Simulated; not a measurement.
# TaC: phonons at three volumes

TaC, cubic, space group Fm3̄m (No. 225), with a = 4.440 Å. Phonons computed with PBEsol in the unnamed code at this volume V and at 0.97 and 1.03 V.

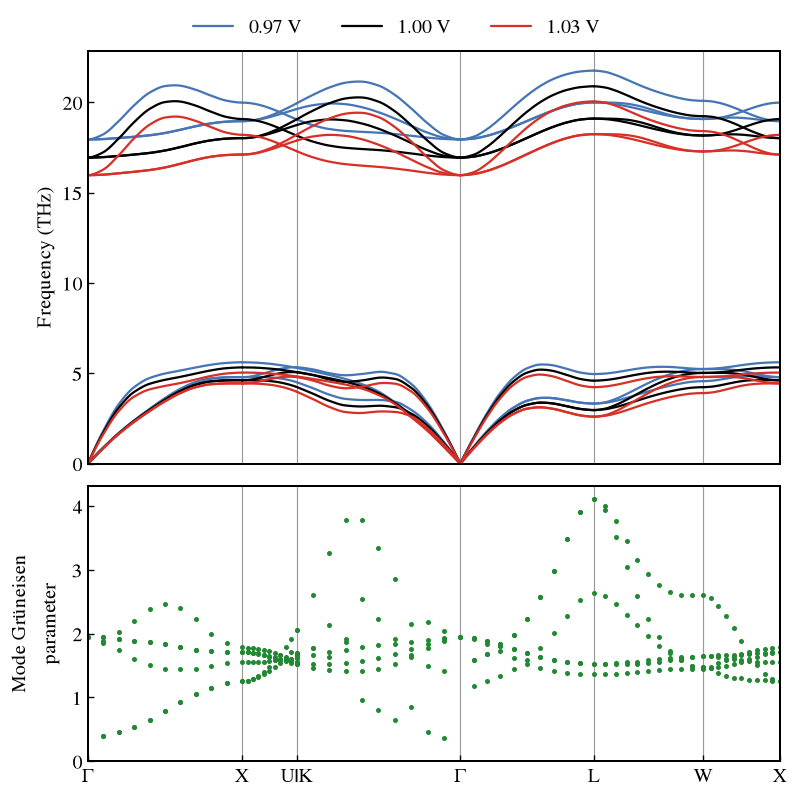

From 97 to 103 % of the volume the highest frequency goes from 21.75 THz to 20.05 THz. Every branch softens as the crystal expands. The lower panel gives the mode Grüneisen parameters, −d ln ω / d ln V, one dot for each branch and wavevector. Their median on this path is 1.65.

Measured cost of this study's runs, whether or not they are used above (unnamed code, PBEsol, TaC, 2 atoms, cutoff 420 eV), all on 4 threads of Intel Xeon Platinum 8375C at 2.90GHz (Ice Lake), shared host:

| run | k-mesh | q-mesh | runs | wall time |
| --- | --- | --- | --- | --- |
| SCF | 8×8×8 | – | 1 | 2.3 s |
| cell relaxation | 16×16×16 | – | 2 | 4.1 s each |
| DFPT phonons | 16×16×16 | – | 1 | 9.8 s |
| DFPT phonons | 16×16×16 | 4×4×4 | 3 | 4.1 min each |
| SCF | 16×16×16 | – | 2 | 1.1 to 1.4 s each |
